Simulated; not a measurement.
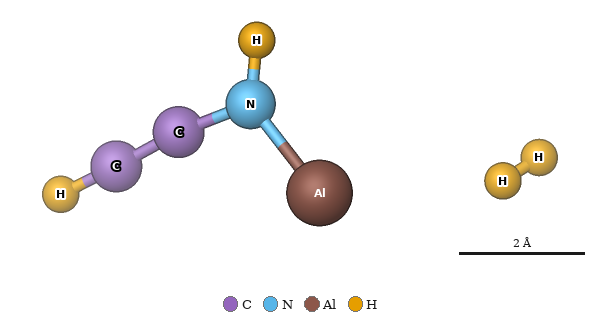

Fig. 1: The input geometry (ball-and-stick view, seen at a tilt). Sticks mark near contacts.

# C2H4AlN: geometry relaxation (part 1 of 3)

System: C2H4AlN.
Method: RKS PBE0-D4/def2-TZVP.

Figures and captions count atoms from 1; the log counts them from 0 in places.

## The input
```yaml
crystal:
  periodic: [false, false, false]
  atoms:
    - {symbol: C, position_ang: [-0.449733, 1.882619, -0.718900]}
    - {symbol: C, position_ang: [0.111006, 0.919557, -0.195436]}
    - {symbol: N, position_ang: [0.574771, -0.181265, 0.431190]}
    - {symbol: Al, position_ang: [-0.818550, -1.125505, 1.255633]}
    - {symbol: H, position_ang: [-0.907216, 2.738387, -1.190621]}
    - {symbol: H, position_ang: [-0.923738, -4.213045, 0.306851]}
    - {symbol: H, position_ang: [1.587841, -0.334505, 0.361904]}
    - {symbol: H, position_ang: [-0.621822, -4.853188, 0.000762]}
basis:
  gaussian: {orbitals: def2-TZVP}
hamiltonian: {xc: pbe0, dispersion: d4}
relax: {f_tol: 0.005, max_steps: 200}
```

Launch command:
```bash
dft run in.yaml --threads 2 --pin off --events-out ev --progress --plain --max-ram 4352MiB
```

## Output
```
Functional definition: PBE0
  name "PBE0"
  cite "Adamo & Barone, J. Chem. Phys. 110, 6158 (1999) doi:10.1063/1.478522"
  cite "Perdew, Burke & Ernzerhof, Phys. Rev. Lett. 77, 3865 (1996) doi:10.1103/PhysRevLett.77.3865"
  parent pbe
  parameter a = 0.25
  parameter kappa = 0.804
  parameter beta = 0.06672455060314922
  exchange = (1 - a)*pbe_x(kappa = kappa, mu = beta*pi^2/3) + a*exact_x
  correlation = pbe_c(beta = beta)
970 factors; their error is unknown
mean field evaluation 1: about -10209.2083 eV, gradient 5.9e1 eV
mean field evaluation 2: about -10179.0795 eV, gradient 1.1e2 eV
mean field evaluation 4: about -10217.1884 eV, gradient 6.3e0 eV
mean field evaluation 8: about -10217.2748 eV, gradient 5.3e-2 eV
mean field evaluation 16: about -10217.2943 eV, gradient 3.2e-5 eV
mean field -10217.29425514 eV, -375.4786383456 hartree, gradient 3.2e-5 eV, S^2 0.000000; 0 other end points of the search recorded, 0 dependent functions left out
the calculation of the forces begins
reference -10217.29428803 eV, -375.4786395542 hartree; 18, 18 occupied and 136, 136 virtual orbitals, 970 factors
relax step   1: F+E_penalty+E_count = -10217.42782286 eV  Δ(F+E_penalty+E_count) = +0.000e0 eV  max|allowed force component| = 1.321e0 eV/Å  Δτ_max = 0.0000 Å  (28 SCF iters, accepted)
these checks for a lower state are left out or cut short: starts, cluster_reference, orbital_swaps, neighbouring_geometries, increment
970 factors; their error is unknown
mean field -10217.35196816 eV, -375.4807592601 hartree, gradient 1.0e-5 eV, S^2 0.000000; 0 other end points of the search recorded, 0 dependent functions left out
the calculation of the forces begins
reference -10217.35200115 eV, -375.4807604722 hartree; 18, 18 occupied and 136, 136 virtual orbitals, 970 factors
relax step   2: F+E_penalty+E_count = -10217.48501583 eV  Δ(F+E_penalty+E_count) = -5.719e-2 eV  max|allowed force component| = 2.039e-1 eV/Å  Δτ_max = 0.0741 Å  (32 SCF iters, accepted)
[... from here on the SCF iterations and repeated set-up lines of each step are left out, up to the last step ...]
relax step   3: F+E_penalty+E_count = -10217.48780399 eV  Δ(F+E_penalty+E_count) = -2.788e-3 eV  max|allowed force component| = 6.634e-2 eV/Å  Δτ_max = 0.0408 Å  (32 SCF iters, accepted)
relax step   4: F+E_penalty+E_count = -10217.48831421 eV  Δ(F+E_penalty+E_count) = -5.102e-4 eV  max|allowed force component| = 4.034e-2 eV/Å  Δτ_max = 0.0133 Å  (33 SCF iters, accepted)
relax step   5: F+E_penalty+E_count = -10217.48910282 eV  Δ(F+E_penalty+E_count) = -7.886e-4 eV  max|allowed force component| = 3.429e-2 eV/Å  Δτ_max = 0.0390 Å  (32 SCF iters, accepted)
relax step   6: F+E_penalty+E_count = -10217.48920555 eV  Δ(F+E_penalty+E_count) = -1.027e-4 eV  max|allowed force component| = 1.783e-2 eV/Å  Δτ_max = 0.0150 Å  (33 SCF iters, accepted)
relax step   7: F+E_penalty+E_count = -10217.48929506 eV  Δ(F+E_penalty+E_count) = -8.950e-5 eV  max|allowed force component| = 2.470e-2 eV/Å  Δτ_max = 0.0263 Å  (34 SCF iters, accepted)
relax step   8: F+E_penalty+E_count = -10217.48933529 eV  Δ(F+E_penalty+E_count) = -4.023e-5 eV  max|allowed force component| = 1.715e-2 eV/Å  Δτ_max = 0.0122 Å  (34 SCF iters, accepted)
relax step   9: F+E_penalty+E_count = -10217.48937136 eV  Δ(F+E_penalty+E_count) = -3.607e-5 eV  max|allowed force component| = 1.709e-2 eV/Å  Δτ_max = 0.0141 Å  (34 SCF iters, accepted)
relax step  10: F+E_penalty+E_count = -10217.48939314 eV  Δ(F+E_penalty+E_count) = -2.178e-5 eV  max|allowed force component| = 2.544e-2 eV/Å  Δτ_max = 0.0169 Å  (34 SCF iters, accepted)
relax step  11: F+E_penalty+E_count = -10217.48942814 eV  Δ(F+E_penalty+E_count) = -3.500e-5 eV  max|allowed force component| = 1.679e-2 eV/Å  Δτ_max = 0.0068 Å  (33 SCF iters, accepted)
relax step  12: F+E_penalty+E_count = -10217.48947578 eV  Δ(F+E_penalty+E_count) = -4.765e-5 eV  max|allowed force component| = 1.161e-2 eV/Å  Δτ_max = 0.0170 Å  (34 SCF iters, accepted)
relax step  13: F+E_penalty+E_count = -10217.48955004 eV  Δ(F+E_penalty+E_count) = -7.426e-5 eV  max|allowed force component| = 3.541e-2 eV/Å  Δτ_max = 0.0423 Å  (32 SCF iters, accepted)
relax step  14: F+E_penalty+E_count = -10217.48960513 eV  Δ(F+E_penalty+E_count) = -5.509e-5 eV  max|allowed force component| = 6.047e-2 eV/Å  Δτ_max = 0.0424 Å  (32 SCF iters, accepted)
relax step  15: F+E_penalty+E_count = -10217.48967497 eV  Δ(F+E_penalty+E_count) = -6.983e-5 eV  max|allowed force component| = 5.855e-2 eV/Å  Δτ_max = 0.0157 Å  (34 SCF iters, accepted)
relax step  16: F+E_penalty+E_count = -10217.48989410 eV  Δ(F+E_penalty+E_count) = -2.191e-4 eV  max|allowed force component| = 1.246e-1 eV/Å  Δτ_max = 0.1383 Å  (32 SCF iters, accepted)
relax step  17: F+E_penalty+E_count = -10217.48921952 eV  Δ(F+E_penalty+E_count) = +6.746e-4 eV  max|allowed force component| = 1.520e-1 eV/Å  Δτ_max = 0.0429 Å  (32 SCF iters, rejected (line search))
relax step  18: F+E_penalty+E_count = -10217.49028075 eV  Δ(F+E_penalty+E_count) = -3.866e-4 eV  max|allowed force component| = 5.367e-2 eV/Å  Δτ_max = 0.0214 Å  (33 SCF iters, accepted)
relax step  19: F+E_penalty+E_count = -10217.49046286 eV  Δ(F+E_penalty+E_count) = -1.821e-4 eV  max|allowed force component| = 4.554e-2 eV/Å  Δτ_max = 0.0204 Å  (33 SCF iters, accepted)
relax step  20: F+E_penalty+E_count = -10217.49074858 eV  Δ(F+E_penalty+E_count) = -2.857e-4 eV  max|allowed force component| = 1.876e-2 eV/Å  Δτ_max = 0.0569 Å  (30 SCF iters, accepted)
relax step  21: F+E_penalty+E_count = -10217.48926368 eV  Δ(F+E_penalty+E_count) = +1.485e-3 eV  max|allowed force component| = 2.164e-1 eV/Å  Δτ_max = 0.1984 Å  (32 SCF iters, rejected (line search))
relax step  22: F+E_penalty+E_count = -10217.49121422 eV  Δ(F+E_penalty+E_count) = -4.656e-4 eV  max|allowed force component| = 7.529e-2 eV/Å  Δτ_max = 0.0981 Å  (31 SCF iters, accepted)
relax step  23: F+E_penalty+E_count = -10217.49124164 eV  Δ(F+E_penalty+E_count) = -2.742e-5 eV  max|allowed force component| = 1.089e-1 eV/Å  Δτ_max = 0.0970 Å  (31 SCF iters, accepted)
relax step  24: F+E_penalty+E_count = -10217.49068683 eV  Δ(F+E_penalty+E_count) = +5.548e-4 eV  max|allowed force component| = 1.475e-1 eV/Å  Δτ_max = 0.0567 Å  (32 SCF iters, rejected (line search))
relax step  25: F+E_penalty+E_count = -10217.49015999 eV  Δ(F+E_penalty+E_count) = +1.082e-3 eV  max|allowed force component| = 2.589e-1 eV/Å  Δτ_max = 0.0283 Å  (33 SCF iters, rejected (line search))
relax step  26: F+E_penalty+E_count = -10217.49213221 eV  Δ(F+E_penalty+E_count) = -8.906e-4 eV  max|allowed force component| = 4.818e-2 eV/Å  Δτ_max = 0.0136 Å  (34 SCF iters, accepted)
relax step  27: F+E_penalty+E_count = -10217.49257900 eV  Δ(F+E_penalty+E_count) = -4.468e-4 eV  max|allowed force component| = 7.616e-2 eV/Å  Δτ_max = 0.0733 Å  (33 SCF iters, accepted)
relax step  28: F+E_penalty+E_count = -10217.49322502 eV  Δ(F+E_penalty+E_count) = -6.460e-4 eV  max|allowed force component| = 1.301e-1 eV/Å  Δτ_max = 0.1116 Å  (31 SCF iters, accepted)
relax step  29: F+E_penalty+E_count = -10217.49375279 eV  Δ(F+E_penalty+E_count) = -5.278e-4 eV  max|allowed force component| = 1.361e-1 eV/Å  Δτ_max = 0.0657 Å  (33 SCF iters, accepted)
relax step  30: F+E_penalty+E_count = -10217.49442993 eV  Δ(F+E_penalty+E_count) = -6.771e-4 eV  max|allowed force component| = 1.534e-1 eV/Å  Δτ_max = 0.1012 Å  (31 SCF iters, accepted)
relax step  31: F+E_penalty+E_count = -10217.49428799 eV  Δ(F+E_penalty+E_count) = +1.419e-4 eV  max|allowed force component| = 1.947e-1 eV/Å  Δτ_max = 0.1166 Å  (32 SCF iters, rejected (line search))
relax step  32: F+E_penalty+E_count = -10217.49572768 eV  Δ(F+E_penalty+E_count) = -1.298e-3 eV  max|allowed force component| = 1.292e-1 eV/Å  Δτ_max = 0.0581 Å  (32 SCF iters, accepted)
relax step  33: F+E_penalty+E_count = -10217.49696941 eV  Δ(F+E_penalty+E_count) = -1.242e-3 eV  max|allowed force component| = 1.153e-1 eV/Å  Δτ_max = 0.0980 Å  (32 SCF iters, accepted)
relax step  34: F+E_penalty+E_count = -10217.49747179 eV  Δ(F+E_penalty+E_count) = -5.024e-4 eV  max|allowed force component| = 1.522e-1 eV/Å  Δτ_max = 0.1459 Å  (33 SCF iters, accepted)
relax step  35: F+E_penalty+E_count = -10217.49829588 eV  Δ(F+E_penalty+E_count) = -8.241e-4 eV  max|allowed force component| = 1.236e-1 eV/Å  Δτ_max = 0.0152 Å  (34 SCF iters, accepted)
relax step  36: F+E_penalty+E_count = -10217.49914195 eV  Δ(F+E_penalty+E_count) = -8.461e-4 eV  max|allowed force component| = 1.592e-2 eV/Å  Δτ_max = 0.0496 Å  (34 SCF iters, accepted)
relax step  37: F+E_penalty+E_count = -10217.49914236 eV  Δ(F+E_penalty+E_count) = -4.054e-7 eV  max|allowed force component| = 1.635e-2 eV/Å  Δτ_max = 0.0005 Å  (33 SCF iters, accepted)
relax step  38: F+E_penalty+E_count = -10217.49944611 eV  Δ(F+E_penalty+E_count) = -3.037e-4 eV  max|allowed force component| = 6.931e-3 eV/Å  Δτ_max = 0.0361 Å  (34 SCF iters, accepted)
relax step  39: F+E_penalty+E_count = -10217.43941107 eV  Δ(F+E_penalty+E_count) = +6.004e-2 eV  max|allowed force component| = 1.714e0 eV/Å  Δτ_max = 0.1943 Å  (31 SCF iters, rejected (line search))
relax step  40: F+E_penalty+E_count = -10217.49972832 eV  Δ(F+E_penalty+E_count) = -2.822e-4 eV  max|allowed force component| = 1.700e-2 eV/Å  Δτ_max = 0.0331 Å  (34 SCF iters, accepted)
relax step  41: F+E_penalty+E_count = -10217.49636402 eV  Δ(F+E_penalty+E_count) = +3.364e-3 eV  max|allowed force component| = 4.479e-1 eV/Å  Δτ_max = 0.0984 Å  (31 SCF iters, rejected (line search))
relax step  42: F+E_penalty+E_count = -10217.49975952 eV  Δ(F+E_penalty+E_count) = -3.119e-5 eV  max|allowed force component| = 2.808e-2 eV/Å  Δτ_max = 0.0201 Å  (34 SCF iters, accepted)
relax step  43: F+E_penalty+E_count = -10217.49999286 eV  Δ(F+E_penalty+E_count) = -2.333e-4 eV  max|allowed force component| = 1.148e-1 eV/Å  Δτ_max = 0.0488 Å  (33 SCF iters, accepted)
relax step  44: F+E_penalty+E_count = -10217.50027996 eV  Δ(F+E_penalty+E_count) = -2.871e-4 eV  max|allowed force component| = 4.834e-2 eV/Å  Δτ_max = 0.0089 Å  (35 SCF iters, accepted)
relax step  45: F+E_penalty+E_count = -10217.50059753 eV  Δ(F+E_penalty+E_count) = -3.176e-4 eV  max|allowed force component| = 5.089e-2 eV/Å  Δτ_max = 0.0418 Å  (34 SCF iters, accepted)
relax step  46: F+E_penalty+E_count = -10217.49939446 eV  Δ(F+E_penalty+E_count) = +1.203e-3 eV  max|allowed force component| = 3.541e-1 eV/Å  Δτ_max = 0.1014 Å  (32 SCF iters, rejected (line search))
relax step  47: F+E_penalty+E_count = -10217.50095629 eV  Δ(F+E_penalty+E_count) = -3.588e-4 eV  max|allowed force component| = 1.206e-1 eV/Å  Δτ_max = 0.0507 Å  (34 SCF iters, accepted)
relax step  48: F+E_penalty+E_count = -10217.50127801 eV  Δ(F+E_penalty+E_count) = -3.217e-4 eV  max|allowed force component| = 8.592e-2 eV/Å  Δτ_max = 0.0461 Å  (33 SCF iters, accepted)
relax step  49: F+E_penalty+E_count = -10217.50126983 eV  Δ(F+E_penalty+E_count) = +8.180e-6 eV  max|allowed force component| = 1.260e-1 eV/Å  Δτ_max = 0.0335 Å  (33 SCF iters, rejected (line search))
relax step  50: F+E_penalty+E_count = -10217.50153114 eV  Δ(F+E_penalty+E_count) = -2.531e-4 eV  max|allowed force component| = 3.244e-2 eV/Å  Δτ_max = 0.0163 Å  (34 SCF iters, accepted)
relax step  51: F+E_penalty+E_count = -10217.50184533 eV  Δ(F+E_penalty+E_count) = -3.142e-4 eV  max|allowed force component| = 1.321e-1 eV/Å  Δτ_max = 0.0618 Å  (33 SCF iters, accepted)
relax step  52: F+E_penalty+E_count = -10217.50217671 eV  Δ(F+E_penalty+E_count) = -3.314e-4 eV  max|allowed force component| = 1.388e-1 eV/Å  Δτ_max = 0.0334 Å  (34 SCF iters, accepted)
relax step  53: F+E_penalty+E_count = -10217.50286454 eV  Δ(F+E_penalty+E_count) = -6.878e-4 eV  max|allowed force component| = 1.103e-2 eV/Å  Δτ_max = 0.0856 Å  (32 SCF iters, accepted)
relax step  54: F+E_penalty+E_count = -10217.50331236 eV  Δ(F+E_penalty+E_count) = -4.478e-4 eV  max|allowed force component| = 9.996e-2 eV/Å  Δτ_max = 0.0513 Å  (33 SCF iters, accepted)
relax step  55: F+E_penalty+E_count = -10217.50363371 eV  Δ(F+E_penalty+E_count) = -3.214e-4 eV  max|allowed force component| = 1.215e-1 eV/Å  Δτ_max = 0.0460 Å  (34 SCF iters, accepted)
relax step  56: F+E_penalty+E_count = -10217.50393222 eV  Δ(F+E_penalty+E_count) = -2.985e-4 eV  max|allowed force component| = 9.912e-2 eV/Å  Δτ_max = 0.0244 Å  (34 SCF iters, accepted)
relax step  57: F+E_penalty+E_count = -10217.50448184 eV  Δ(F+E_penalty+E_count) = -5.496e-4 eV  max|allowed force component| = 3.204e-2 eV/Å  Δτ_max = 0.0512 Å  (33 SCF iters, accepted)
relax step  58: F+E_penalty+E_count = -10217.50403362 eV  Δ(F+E_penalty+E_count) = +4.482e-4 eV  max|allowed force component| = 2.157e-1 eV/Å  Δτ_max = 0.0803 Å  (33 SCF iters, rejected (line search))
relax step  59: F+E_penalty+E_count = -10217.50438929 eV  Δ(F+E_penalty+E_count) = +9.255e-5 eV  max|allowed force component| = 1.377e-1 eV/Å  Δτ_max = 0.0401 Å  (34 SCF iters, rejected (line search))
relax step  60: F+E_penalty+E_count = -10217.50464206 eV  Δ(F+E_penalty+E_count) = -1.602e-4 eV  max|allowed force component| = 1.165e-2 eV/Å  Δτ_max = 0.0199 Å  (34 SCF iters, accepted)
relax step  61: F+E_penalty+E_count = -10217.50387286 eV  Δ(F+E_penalty+E_count) = +7.692e-4 eV  max|allowed force component| = 2.343e-1 eV/Å  Δτ_max = 0.0869 Å  (32 SCF iters, rejected (line search))
relax step  62: F+E_penalty+E_count = -10217.50483639 eV  Δ(F+E_penalty+E_count) = -1.943e-4 eV  max|allowed force component| = 3.804e-3 eV/Å  Δτ_max = 0.0327 Å  (34 SCF iters, accepted)
relax step  63: F+E_penalty+E_count = -10217.50486597 eV  Δ(F+E_penalty+E_count) = -2.958e-5 eV  max|allowed force component| = 9.213e-2 eV/Å  Δτ_max = 0.0488 Å  (34 SCF iters, accepted)
relax step  64: F+E_penalty+E_count = -10217.50502984 eV  Δ(F+E_penalty+E_count) = -1.639e-4 eV  max|allowed force component| = 2.419e-2 eV/Å  Δτ_max = 0.0061 Å  (35 SCF iters, accepted)
relax step  65: F+E_penalty+E_count = -10217.50508906 eV  Δ(F+E_penalty+E_count) = -5.922e-5 eV  max|allowed force component| = 9.749e-3 eV/Å  Δτ_max = 0.0177 Å  (34 SCF iters, accepted)
relax step  66: F+E_penalty+E_count = -10217.50517726 eV  Δ(F+E_penalty+E_count) = -8.820e-5 eV  max|allowed force component| = 7.699e-3 eV/Å  Δτ_max = 0.0321 Å  (34 SCF iters, accepted)
relax step  67: F+E_penalty+E_count = -10217.50518846 eV  Δ(F+E_penalty+E_count) = -1.119e-5 eV  max|allowed force component| = 3.739e-2 eV/Å  Δτ_max = 0.0356 Å  (33 SCF iters, accepted)
relax step  68: F+E_penalty+E_count = -10217.50522346 eV  Δ(F+E_penalty+E_count) = -3.500e-5 eV  max|allowed force component| = 1.294e-2 eV/Å  Δτ_max = 0.0102 Å  (35 SCF iters, accepted)
relax step  69: F+E_penalty+E_count = -10217.50524489 eV  Δ(F+E_penalty+E_count) = -2.143e-5 eV  max|allowed force component| = 5.050e-3 eV/Å  Δτ_max = 0.0082 Å  (34 SCF iters, accepted)
relax step  70: F+E_penalty+E_count = -10217.50528248 eV  Δ(F+E_penalty+E_count) = -3.759e-5 eV  max|allowed force component| = 5.100e-3 eV/Å  Δτ_max = 0.0279 Å  (33 SCF iters, accepted)
relax step  71: F+E_penalty+E_count = -10217.50524338 eV  Δ(F+E_penalty+E_count) = +3.910e-5 eV  max|allowed force component| = 5.118e-2 eV/Å  Δτ_max = 0.0568 Å  (33 SCF iters, rejected (line search))
relax step  72: F+E_penalty+E_count = -10217.50529964 eV  Δ(F+E_penalty+E_count) = -1.716e-5 eV  max|allowed force component| = 1.735e-2 eV/Å  Δτ_max = 0.0278 Å  (33 SCF iters, accepted)
relax step  73: F+E_penalty+E_count = -10217.50526482 eV  Δ(F+E_penalty+E_count) = +3.482e-5 eV  max|allowed force component| = 2.358e-2 eV/Å  Δτ_max = 0.0285 Å  (34 SCF iters, rejected (line search))
relax step  74: F+E_penalty+E_count = -10217.50531560 eV  Δ(F+E_penalty+E_count) = -1.596e-5 eV  max|allowed force component| = 4.792e-3 eV/Å  Δτ_max = 0.0126 Å  (34 SCF iters, accepted)
relax step  75: F+E_penalty+E_count = -10217.50532139 eV  Δ(F+E_penalty+E_count) = -5.793e-6 eV  max|allowed force component| = 4.010e-3 eV/Å  Δτ_max = 0.0098 Å  (33 SCF iters, accepted)
these checks for a lower state are left out or cut short: starts, cluster_reference, orbital_swaps, neighbouring_geometries, increment
970 factors; their error is unknown
mean field -10217.36467814 eV, -375.4812263432 hartree, gradient 9.6e-6 eV, S^2 0.000000; 0 other end points of the search recorded, 0 dependent functions left out
the calculation of the forces begins
reference -10217.36470931 eV, -375.4812274886 hartree; 18, 18 occupied and 136, 136 virtual orbitals, 970 factors
relax step  76: F+E_penalty+E_count = -10217.50532566 eV  Δ(F+E_penalty+E_count) = -4.271e-6 eV  max|allowed force component| = 4.457e-3 eV/Å  Δτ_max = 0.0113 Å  (34 SCF iters, accepted)
970 factors; their error is unknown
mean field evaluation 544: about -10217.3449 eV, gradient 1.1e-4 eV
```

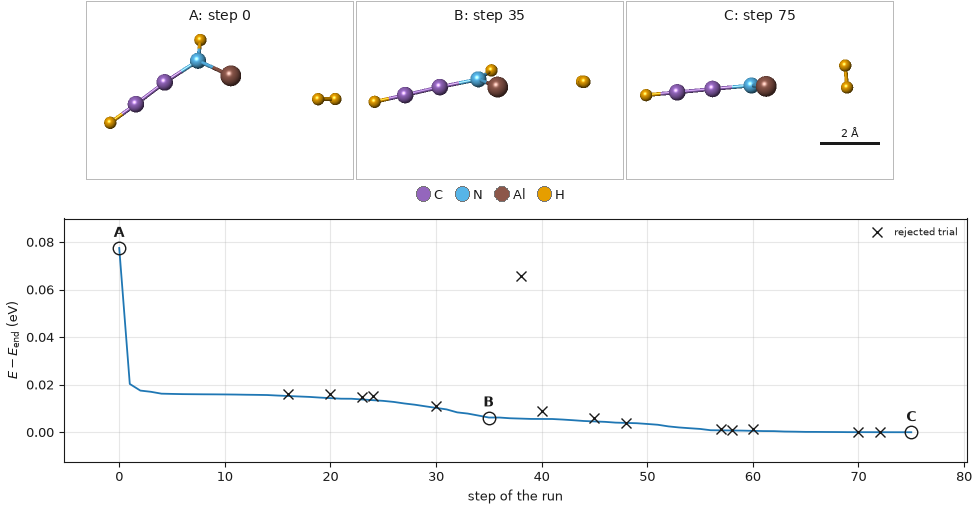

Fig. 2: Frames of the relaxation (ball-and-stick view, seen at a tilt) above the curves, on which the letters mark them (the first geometry is step 0 here and step 1 in the log).

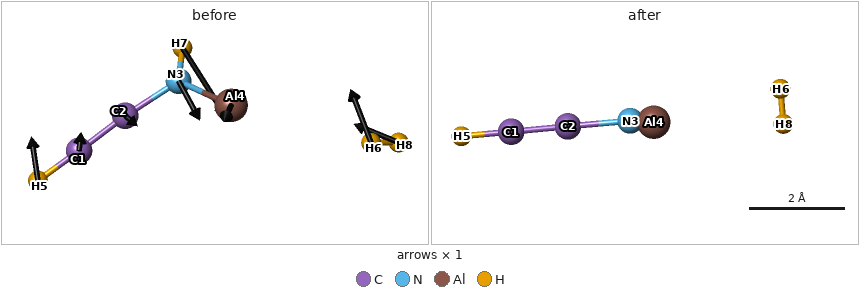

Fig. 3: Before (left) and after (right) the relaxation, at one scale (ball-and-stick view, seen at a tilt). The black arrows give the displacements, at true length. The atom that moves furthest after the best rigid fit is H7 (1.73 Å). By element the largest moves are H 1.73 Å, N 0.98 Å, Al 0.69 Å, C 0.42 Å. Among the contacts that change: N3–Al4 1.874 → 1.845 Å, C1–C2 1.231 → 1.207 Å, H6–H8 0.771 → 0.747 Å, C1–H5 1.079 → 1.063 Å. Among the angles that change: C2–N3–Al4 111.1° → 113.7°, Al4–N3–H7 133.5° → 131.3°. After 75 geometry steps the energy has fallen by 0.078 eV. The largest force component goes from 1.3 to 0.0045 eV/Å. The line search rejected the trial steps at points 16, 20, 23, 24, 30, 38, 40, 45 and more (counted from 0) and went back. (Atoms are counted from 1 in the order of the input.)

A run of the PBE0-D4/def2-TZVP calculation behind this (8 atoms in its input) took 4.8 min on 2 threads of Intel Xeon Platinum 8259CL. The host was shared with other jobs. The program was a development build.
